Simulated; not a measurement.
# AlNi3: scans of the energy surface, part 2 of 4

This session takes AlNi3 and sets out to relax the cell, break the symmetry and see whether a relaxation comes back and disturb the structure and relax it again.

DFT PBE, scalar-relativistic, plane waves, PAW.

## 3. Full relaxation

input.yaml

```yaml
crystal:
  lattice:
    - [5.0091156652, 0.0, 0.0]
    - [-2.5045578326, 4.3380214166, 0.0]
    - [0.0, 0.0, 4.04025638]
  atoms:
    - { symbol: Al, position: [0.66666667, 0.33333333, 0.25] }
    - { symbol: Al, position: [0.33333333, 0.66666667, 0.75] }
    - { symbol: Ni, position: [0.32852, 0.16426, 0.75], spin: -0.21 }
    - { symbol: Ni, position: [0.83574, 0.16426, 0.75], spin: -0.21 }
    - { symbol: Ni, position: [0.83574, 0.67148, 0.75], spin: -0.21 }
    - { symbol: Ni, position: [0.67148, 0.83574, 0.25], spin: -0.21 }
    - { symbol: Ni, position: [0.16426, 0.83574, 0.25], spin: -0.21 }
    - { symbol: Ni, position: [0.16426, 0.32852, 0.25], spin: -0.21 }
basis:
  ecutwfc: 420
kpoints:
  mp_grid: { grid: [12, 12, 10] }
hamiltonian:
  xc: pbe
scf:
  occupations: { method: gaussian, width: 0.1 }
output:
  forces: true
  stress: true
  eigenvalues: true
  populations: true
  write_density: true
  write_potential: true
  elf: true
  volumetric_format: npy
magnetization:
  spin_polarized: true
relax:
  adjacent_minimum: "off"
  f_tol: 0.005
  max_steps: 80
  cell: { stress_tol: 0.05 }
```

The run is started by

```
$ dft run input.yaml --threads 2 --pin off --max-ram 5120MiB --backend cpu --events-out ev --progress --plain --runs-dir out
```

Standard output:

```text
Warning: RAYON_NUM_THREADS=2 ignored (pool sized by the plan → 2); use --threads N
Engine: dft, x86_64-unknown-linux-gnu
Pseudopotentials: kind: paw
Pseudopotential: Al, paw, valence charge 3, recommended cutoff 420 eV (normal), Al.paw
Pseudopotential: Ni, paw, valence charge 18, recommended cutoff 420 eV (normal), Ni.paw
Functional definition: PBE
  parameter kappa = 0.804
  parameter beta = 0.06672455060314922
  exchange = pbe_x(kappa = kappa, mu = beta*pi^2/3)
  correlation = pbe_c(beta = beta)
Crystal: 8 atoms, lattice volume = 87.793 Å³
Basis set: ecut = 420 eV, 1687 PW (Γ), exchange–correlation on 72×72×60 points (8 copies of the dense FFT grid, shifted against one another)
Bands: 70, of which v1, the nominal top of the filled ones, is band 57 counted from 1 (56 counted from 0)
Symmetry: 24 space group operations
Space group: P63/mmc (ITA 194), of the structure as read, at distance tolerance 4.4e-5 Å
Magnetic group: BNS 194.263 (UNI 1493), of the structure as read, at distance tolerance 4.4e-5 Å
k-points: 114 of 1440
Non-local potential: Al, projectors of the file, l = 0: 2, l = 1: 2, l = 2: 1
Non-local potential: Ni, projectors of the file, l = 0: 3, l = 1: 2, l = 2: 3, l = 3: 1
PAW form: soft (Blöchl's): semilocal exchange-correlation on the pseudo side does not see the compensation charge
PAW one-centre angular grid: Al, 110 points (default); XC on 64 Gauss nodes
PAW one-centre angular grid: Ni, 590 points (default); XC on 64 Gauss nodes
Initial density: superposition of atomic densities (chi_scale 0.1, normalization cell)
Starting moments: Σ|m| = 1.26 μB on 6 of 8 sites
Initial wavefunctions: pseudopotential atomic-orbital guess
Functional: x = pbe(κ = 0.804, μ = 0.2195149727645171), c = pbe(β = 0.06672455060314922)
iter 1 solved again at ethr=2.93e-3 eV; its pass at ethr=3.10e-3 eV (dr2=3.34e0 eV) is discarded
SCF iter   1: F=—  HF=-36110.126607 eV  |F-HF|=—  |Δ(HF+E_count)|=         —  Δρ=4.78e-2 (↑4.78e-2 ↓3.45e-2)  dr2=3.36e0  dr2_m=4.21e-2  M=-1.262 μB ∫|m|=1.412 μB  β_m=0.30  ethr=2.93e-3  ⟨swp⟩=1.7  Hψ=72321  notcnv=0
Mixer restart at iter 1: flushing history
preconditioner: auto → Kerker (q_TF=auto, 2.850 Å⁻¹)  [metal: Δε(μ)=0.002 eV  Ē_g=7.075 eV  σ=0.100 eV  W_gap=0.01  n_scr=26 (ndim 8)  ℏωp=32.2 eV  f_vac=0.000  D(μ)=9.10/eV (n_scr^D=130)]
spin=Collinear: Kerker preconditioning applied to the charge; magnetization (m = ρ↑ − ρ↓) channel mixes plain (no charge-response kernel on spin).
SCF iter   2: F=—  HF=-36109.833500 eV  |F-HF|=—  |Δ(HF+E_count)|=   2.93e-1  Δρ=2.11e-2 (↑1.71e-2 ↓2.11e-2)  dr2=7.43e-1  dr2_m=3.25e-2  M=-1.289 μB ∫|m|=1.473 μB  β_m=0.29  ethr=2.93e-3  ⟨swp⟩=2.0  Hψ=24961  notcnv=0
SCF iter   3: F=—  HF=-36111.945106 eV  |F-HF|=—  |Δ(HF+E_count)|=    2.11e0  Δρ=1.90e-2 (↑1.43e-2 ↓1.90e-2)  dr2=7.41e-1  dr2_m=2.20e-2  M=-1.291 μB ∫|m|=1.494 μB  β_m=0.40  ethr=6.51e-4  ⟨swp⟩=2.0  Hψ=19909  notcnv=0  defer=1288
SCF iter   4: F=—  HF=-36114.997226 eV  |F-HF|=—  |Δ(HF+E_count)|=    3.05e0  Δρ=1.77e-2 (↑1.47e-2 ↓1.77e-2)  dr2=8.63e-1  dr2_m=4.18e-3  M=-1.247 μB ∫|m|=1.493 μB  β_m=0.39  ethr=6.50e-4  ⟨swp⟩=2.4  Hψ=23851  notcnv=0  defer=1286
SCF iter   5: F=—  HF=-36116.106203 eV  |F-HF|=—  |Δ(HF+E_count)|=    1.11e0  Δρ=6.04e-3 (↑6.04e-3 ↓4.66e-3)  dr2=1.25e-1  dr2_m=2.37e-3  M=-1.210 μB ∫|m|=1.466 μB  β_m=0.84  ethr=6.50e-4  ⟨swp⟩=2.2  Hψ=25558  notcnv=0  defer=1369
SCF iter   6: F=—  HF=-36116.634998 eV  |F-HF|=—  |Δ(HF+E_count)|=         —  Δρ=7.09e-3 (↑2.11e-3 ↓7.09e-3)  dr2=3.84e-2  dr2_m=5.89e-3  M=-1.081 μB ∫|m|=1.361 μB  β_m=0.84  ethr=1.10e-4  ⟨swp⟩=2.7  Hψ=26739  notcnv=0  defer=1371
Mixer restart at iter 6: flushing history
SCF iter   7: F=—  HF=-36116.661699 eV  |F-HF|=—  |Δ(HF+E_count)|=   2.67e-2  Δρ=6.16e-3 (↑6.16e-3 ↓3.45e-3)  dr2=3.94e-2  dr2_m=1.65e-3  M=-1.048 μB ∫|m|=1.312 μB  β_m=0.67  ethr=3.37e-5  ⟨swp⟩=2.0  Hψ=31615  notcnv=0  defer=1426
SCF iter   8: F=—  HF=-36116.644373 eV  |F-HF|=—  |Δ(HF+E_count)|=   1.73e-2  Δρ=3.00e-3 (↑2.08e-3 ↓3.00e-3)  dr2=1.36e-2  dr2_m=1.83e-4  M=-1.077 μB ∫|m|=1.342 μB  β_m=0.63  ethr=3.37e-5  ⟨swp⟩=2.0  Hψ=27819  notcnv=0  defer=1357
SCF iter   9: F=—  HF=-36116.643682 eV  |F-HF|=—  |Δ(HF+E_count)|=   6.91e-4  Δρ=9.49e-4 (↑6.20e-4 ↓9.49e-4)  dr2=1.43e-3  dr2_m=2.30e-5  M=-1.070 μB ∫|m|=1.330 μB  β_m=0.64  ethr=1.19e-5  ⟨swp⟩=2.3  Hψ=20724  notcnv=0  defer=1381
SCF iter  10: F=—  HF=-36116.643540 eV  |F-HF|=—  |Δ(HF+E_count)|=   1.42e-4  Δρ=2.15e-4 (↑2.15e-4 ↓6.00e-5)  dr2=1.59e-5  dr2_m=1.12e-5  M=-1.065 μB ∫|m|=1.322 μB  β_m=0.82  ethr=1.25e-6  ⟨swp⟩=2.0  Hψ=22102  notcnv=0  defer=1396
SCF iter  11: F=—  HF=-36116.643541 eV  |F-HF|=—  |Δ(HF+E_count)|=   9.98e-7  Δρ=4.43e-5 (↑2.74e-5 ↓4.43e-5)  dr2=2.84e-6  dr2_m=1.56e-7  M=-1.065 μB ∫|m|=1.319 μB  β_m=0.78  ethr=1.40e-8  ⟨swp⟩=2.4  Hψ=25383  notcnv=0  defer=1393
SCF iter  12: F=—  HF=-36116.643542 eV  |F-HF|=—  |Δ(HF+E_count)|=   6.99e-7  Δρ=1.90e-5 (↑1.90e-5 ↓1.67e-5)  dr2=7.67e-7  dr2_m=6.93e-9  M=-1.065 μB ∫|m|=1.319 μB  β_m=0.89  ethr=2.49e-9  ⟨swp⟩=1.6  Hψ=18348  notcnv=0  defer=1393
SCF iter  13: F=—  HF=-36116.643542 eV  |F-HF|=—  |Δ(HF+E_count)|=   7.40e-8  Δρ=6.60e-6 (↑6.60e-6 ↓3.66e-6)  dr2=6.03e-8  dr2_m=2.34e-9  M=-1.065 μB ∫|m|=1.319 μB  β_m=0.95  ethr=6.73e-10  ⟨swp⟩=2.1  Hψ=20730  notcnv=0  defer=1394
SCF iter  14: F=-36116.643542 eV  HF=-36116.643542 eV  |F-HF|=3.13e-10  |Δ(HF+E_count)|=   2.71e-9  Δρ=5.83e-7 (↑5.83e-7 ↓4.39e-7)  dr2=4.34e-10  dr2_m=1.36e-11  M=-1.065 μB ∫|m|=1.319 μB  ethr=5.29e-11  ⟨swp⟩=12.0  Hψ=110938  notcnv=0
SCF 1 converged in 14 iterations: F = -36116.643542 eV  dr2 = 4.34e-10
relax step   1: F+E_penalty+E_count = -36116.64354189 eV  Δ(F+E_penalty+E_count) = +0.000e0 eV  max|allowed force component| = 9.576e-2 eV/Å  Δτ_max = 0.0000 Å  P = +6.856 GPa  Ω = 87.793 Å³  (14 SCF iters, dr2 threshold 1.00e-7 eV, accepted)
[... 18 lines left out ...]
relax step   2: F+E_penalty+E_count = -36116.69307686 eV  Δ(F+E_penalty+E_count) = -4.953e-2 eV  max|allowed force component| = 5.869e-2 eV/Å  Δτ_max = 0.0009 Å  P = +3.174 GPa  Ω = 89.386 Å³  energy of the carried Pulay correction = -5.916e-4 eV  (10 SCF iters, dr2 threshold 8.00e-7 eV, accepted)
[... 16 lines left out ...]
relax step   3: F+E_penalty+E_count = -36116.70761933 eV  Δ(F+E_penalty+E_count) = -1.454e-2 eV  max|allowed force component| = 1.057e-2 eV/Å  Δτ_max = 0.0019 Å  P = +0.178 GPa  Ω = 90.802 Å³  energy of the carried Pulay correction = -1.109e-3 eV  (10 SCF iters, dr2 threshold 8.00e-7 eV, accepted)
[... 13 lines left out ...]
relax step   4: F+E_penalty+E_count = -36116.70765561 eV  Δ(F+E_penalty+E_count) = -3.627e-5 eV  max|allowed force component| = 2.166e-3 eV/Å  Δτ_max = 0.0004 Å  P = +0.002 GPa  Ω = 90.888 Å³  energy of the carried Pulay correction = -1.140e-3 eV  (9 SCF iters, dr2 threshold 9.61e-8 eV, accepted)
[... 13 lines left out ...]
relax step   5: F+E_penalty+E_count = -36116.70874381 eV  Δ(F+E_penalty+E_count) = -1.088e-3 eV  max|allowed force component| = 2.085e-3 eV/Å  Δτ_max = 0.0000 Å  P = +0.002 GPa  Ω = 90.888 Å³  stress off target by 1.24e-2 GPa  SCF on the basis re-selected at this cell (its energy is not comparable with the rows above)  (9 SCF iters)
basis re-selected at this cell: Δ(F+E_penalty+E_count) = -1.088e-3 eV, ΔP = +0.000 GPa vs the last step (what re-selecting the basis moved, of the pressure what is left beyond the Pulay correction that the steps carried, after the strain that the cell walked since its last selection, with what the two solves' SCF thresholds leave and, on support functions, any second-order correction that the steps lacked; it is no measure of the basis error at this ecutwfc). This SCF's stress stands 1.24e-2 GPa from its target on what of the cell is left free (relax.cell.stress_tol is 5.00e-2 GPa) and its largest allowed force component is 2.08e-3 eV/Å (relax.f_tol is 5.00e-3 eV/Å): within both
SCF converged after 9 iterations
Magnetization: -1.0808 μB (56.4596 up, 57.5404 down)
Absolute magnetization: 1.3500 μB (∫|ρ↑−ρ↓|, with the PAW one-centre terms)
Spin contamination: 0.0154 ħ² per cell (⟨S²⟩ above its minimum at these occupations)
Per-site moments (μB) at R_I (Å): [(0.012546856744203085, 1.040181896518683), (0.012546856744203385, 1.040181896518683), (-0.20017177062047242, 1.0315662822401725), (-0.20017177062047206, 1.0315662822401725), (-0.2001717706204725, 1.0315662822401728), (-0.2001717706204726, 1.0315662822401725), (-0.2001717706204725, 1.0315662822401725), (-0.20017177062047206, 1.0315662822401725)]
Free energy (F): -36116.708744 eV
Harris-Foulkes:  -36116.708744 eV  (|F-HF|=4.37e-11)
Internal energy: -36116.664158 eV  (E = F + TS)
E sigma→0 (E₀):  -36116.686451 eV
Entropy (-TS):   -0.044586 eV (-5.573 meV/atom)
Fermi energy:    15.741890 eV
--- Per-component energies (eV) ---
  E_band       = -1876.956057
  E_kinetic    = 1753.086096
  E_local      = -24250.988559  (includes V_loc(G=0)·N_el)
  E_nonlocal   = 3838.243049
  E_hartree    = 10337.715300
  E_xc         = -592.326180
  E_vxc        = -719.389618  (∫ρ·V_xc dr)
  E_paw        = -10720.685288  (= ΣΔE_a)
  E_vpaw       = -3173.341167  (= ΣTr[D̂ρ^β])
  E_aug_tail   = 0.003190  (compensation charges beyond the density's cutoff)
  E_ewald      = -16481.711767
  E_smearing   = -0.044586  (= −TS)
  E_closure    = -0.000000  (closes the sum)
  Σ components = -36116.708744   (vs F -36116.708744, Δ=0.00e0)
--- Forces (eV/Å), atoms counted from 1 ---
  atom   1  Al     0.00000000    -0.00000000    -0.00000000
  atom   2  Al    -0.00000000     0.00000000     0.00000000
  atom   3  Ni     0.00180564     0.00104249    -0.00000000
  atom   4  Ni    -0.00180564     0.00104249    -0.00000000
  atom   5  Ni     0.00000000    -0.00208498     0.00000000
  atom   6  Ni    -0.00180564    -0.00104249     0.00000000
  atom   7  Ni     0.00180564    -0.00104249     0.00000000
  atom   8  Ni     0.00000000     0.00208498    -0.00000000
  max |Σ_I F_I| component: 8.24e-18 eV/Å
--- Stress (GPa, compression-positive) ---
        0.008903      -0.000000       0.000000
       -0.000000       0.008903       0.000000
        0.000000       0.000000      -0.012375
  P = ⅓ Tr σ = 0.0018 GPa (0.018 kbar)
--- Band table (eV; the first three rows and the last of 228) ---
  k-point 0 ↑: bands = ["-87.0925", "-87.0737", "-87.0737", "-87.0711", "-87.0632", "-87.0632", "-47.5654", "-47.5463", "-47.5282", "-47.5282", "-47.5158", "-47.5158", "-47.5147", "-47.5145", "-47.5145", "-47.4877", "-47.4466", "-47.4466", "-47.4381", "-47.4237", "-47.4080", "-47.4080", "-47.4065", "-47.4065", "5.7348", "10.3253", "11.8021", "11.8021", "12.0022", "12.0416", "12.1171", "12.3139", "12.3139", "12.6884", "12.6884", "12.9454", "12.9454", "13.6758", "13.6852", "13.8785", "13.9880", "13.9880", "14.2018", "14.2018", "14.2848", "14.7505", "14.7505", "14.8592", "14.8592", "15.0722", "15.0722", "15.1001", "15.1001", "15.5084", "15.7673", "15.8792", "15.9016", "16.5804", "16.5804", "16.7610", "17.7527", "17.7527", "19.5894", "22.0647", "23.1869", "23.1869", "23.3190", "23.3190", "24.6136", "24.6507"]
[... 3 lines left out ...]
--- Relaxed structure (4 steps of the walk, 4 accepted, 1 SCFs on fresh bases) ---
  F+E_penalty+E_count = -36116.70874381 eV   max|allowed force component| = 2.085e-3 eV/Å   (the final SCF, on the basis selected at the relaxed cell)
  cell:  # Å, volume = 90.8880 Å³
    - [5.071417856182703, -3.617676564159303e-35, -4.341211876991163e-34]
    - [-2.5357089280913514, 4.391976696660237, -1.588993830189491e-34]
    - [-4.668717369205774e-34, -3.501538026904331e-34, 4.080534350528827]
  atoms:
    - { symbol: Al, position: [0.6666666666666665, 0.33333333333333337, 0.25] }
    - { symbol: Al, position: [0.33333333333333337, 0.6666666666666667, 0.75] }
    - { symbol: Ni, position: [0.3292546826054697, 0.16462734130273485, 0.75] }
    - { symbol: Ni, position: [0.8353726586972652, 0.16462734130273485, 0.75] }
    - { symbol: Ni, position: [0.8353726586972652, 0.6707453173945304, 0.75] }
    - { symbol: Ni, position: [0.6707453173945301, 0.8353726586972653, 0.25] }
    - { symbol: Ni, position: [0.164627341302735, 0.8353726586972653, 0.25] }
    - { symbol: Ni, position: [0.16462734130273485, 0.3292546826054697, 0.25] }
--- Löwdin populations: 8 sites ---
  site symbol       q [e]    m [muB]
     0     Al      3.6407     0.0342
     1     Al      3.6407     0.0342
     2     Ni     17.6116    -0.1983
     3     Ni     17.6116    -0.1983
     4     Ni     17.6116    -0.1983
     5     Ni     17.6116    -0.1983
     6     Ni     17.6116    -0.1983
     7     Ni     17.6116    -0.1983
  spilling = 0.009204 (of n_electrons = 114.000000)
```

It took 6.2 min on 2 threads of Intel Xeon Platinum 8259CL at 2.50GHz (Skylake/Cascade Lake), shared host; peak memory 1.2 GiB.

The steps of the relaxation:

```
step  energy from step 1 (eV/cell)  largest force component (eV/Å)  pressure (GPa)  volume (Å³)
   1                        0.0000                          0.0958            6.86        87.79
   2                       -0.0495                          0.0587            3.17        89.39
   3                       -0.0641                          0.0106            0.18        90.80
   4                       -0.0641                          0.0022            0.00        90.89
   5                       -0.0652                          0.0021            0.00        90.89
```

Step 1 is the start. Step 5 repeats the geometry before it on a plane-wave basis chosen anew for that cell, so its energy need not be comparable with the rows above.

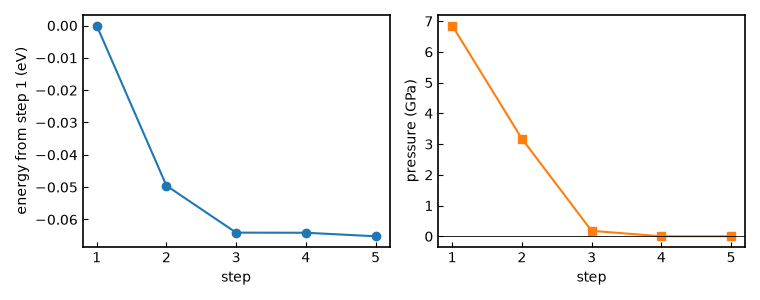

Energy and pressure along the relaxation.

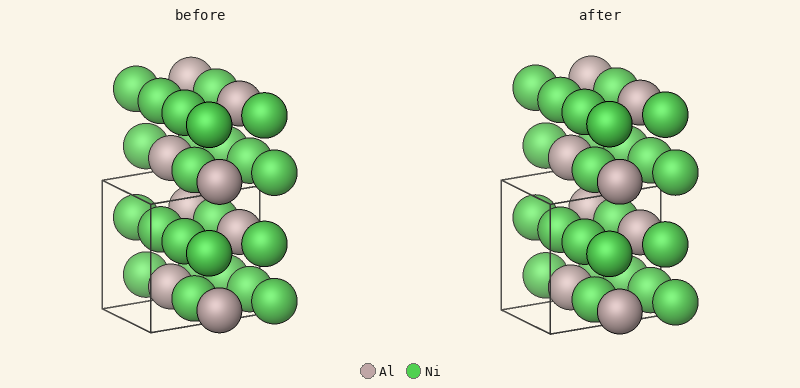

The structure before (left) and after (right) the relaxation, drawn at the same scale. The change is too small to see at this scale.

|  | before | after | change |
| --- | --- | --- | --- |
| a (Å) | 5.009 | 5.071 | +1.2 % |
| b (Å) | 5.009 | 5.071 | +1.2 % |
| c (Å) | 4.040 | 4.081 | +1.0 % |
| volume (Å³/atom) | 10.97 | 11.36 | +3.5 % |
| shortest distance (Å) | 2.468 | 2.501 | +1.3 % |
| space group (0.01 Å) | P6_3/mmc | P6_3/mmc | same |

The run keeps the 24 symmetry operations of the start, so it could not have lowered the symmetry.

Site by site:

| atom | moment in the atom's sphere (μB) | Löwdin electrons |
| --- | --- | --- |
| Al1 | 0.01 | 3.64 |
| Al2 | 0.01 | 3.64 |
| Ni3 | -0.20 | 17.61 |
| Ni4 | -0.20 | 17.61 |
| Ni5 | -0.20 | 17.61 |
| Ni6 | -0.20 | 17.61 |
| Ni7 | -0.20 | 17.61 |
| Ni8 | -0.20 | 17.61 |

The Löwdin counts miss 1.05 of the 114 electrons, which the atomic orbitals do not span, so they are no charges.

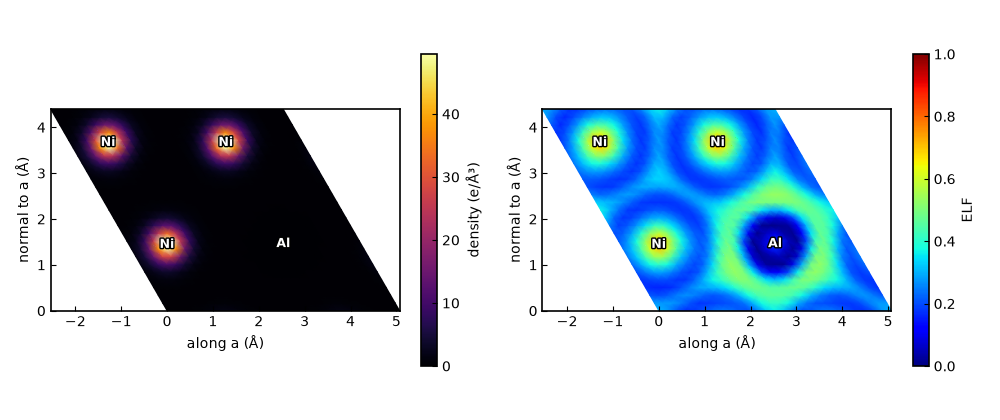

Density (left) and ELF (right) in a lattice plane of the grid's cell (edges 5.07 and 5.07 Å, at 0.250 of the third edge), which holds Al and Ni. Only atoms in the plane are labelled. Both are smooth fields of the valence electrons: close to the nuclei they are not physical.

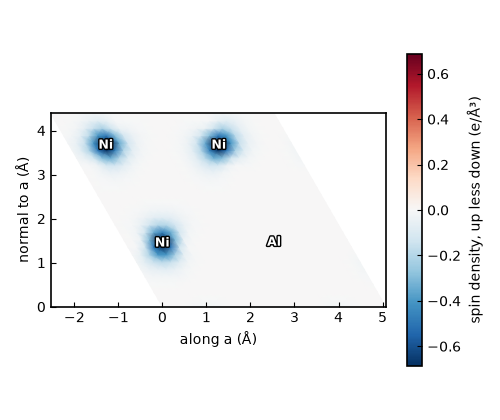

Spin density in a lattice plane of the grid's cell (edges 5.07 and 5.07 Å, at 0.250 of the third edge), which holds Al and Ni.

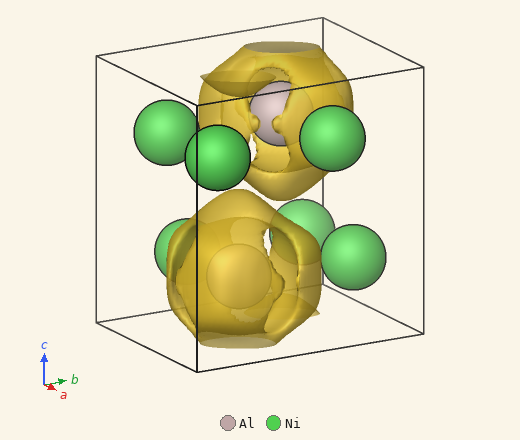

Surface of ELF = 0.47, drawn in one cell.

Outside the cores ELF peaks at 0.54 beside Al, off the lines to its neighbours, 1.0 Å from Al; 0.53 in the shell around Al, 1.1 Å from Al.

[end of part 2 of 4]
